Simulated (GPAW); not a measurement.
# SnSe₂: electron bands

A single layer of SnSe₂ with a hexagonal cell, 3.1 Å from its lowest to its highest nuclei, a = 3.811 Å in the plane. These bands were calculated in GPAW with the PBE functional (a plane-wave cutoff of 450 eV). Dots are the computed points. Zero is the top of the valence band.

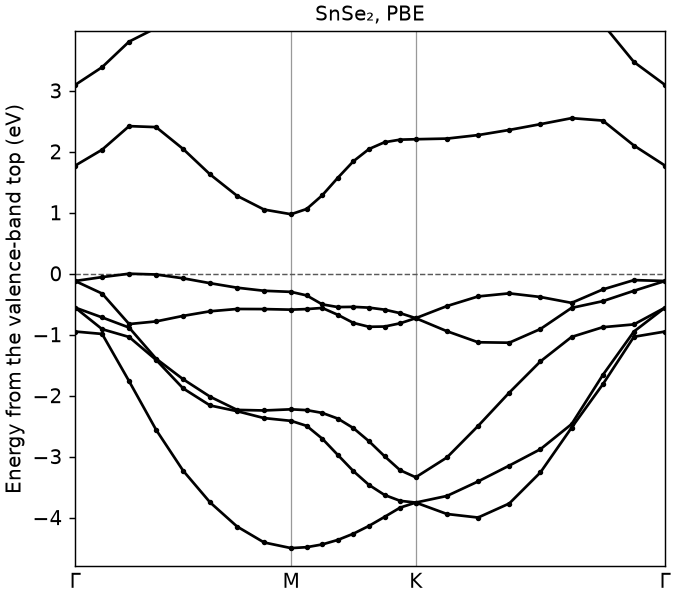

**Where on the path does the valence band peak?** Between Γ and M (about 25 % of the way from Γ).

**Where does the lowest empty state lie?** At M.

**Is the gap on this path direct, and how large is it?** Indirect, 0.98 eV; the smallest vertical gap is 1.27 eV.

Gaps from PBE tend to fall short of measured ones, often by a third or more. Spin–orbit coupling is left out.

Wall times in the study that this comes from, which may hold more runs than are used here (GPAW, PBE, SnSe2, 3 atoms, cutoff 450 eV), all on 4 MPI ranks of Arm Neoverse V2, shared host:

| run | k-mesh | wall time |
| --- | --- | --- |
| SCF | 9×9×1 | 6.1 s |
| bands | – | 9.7 s |

Each time is that of one step. Some steps read the files of earlier runs, which need not all be listed here.
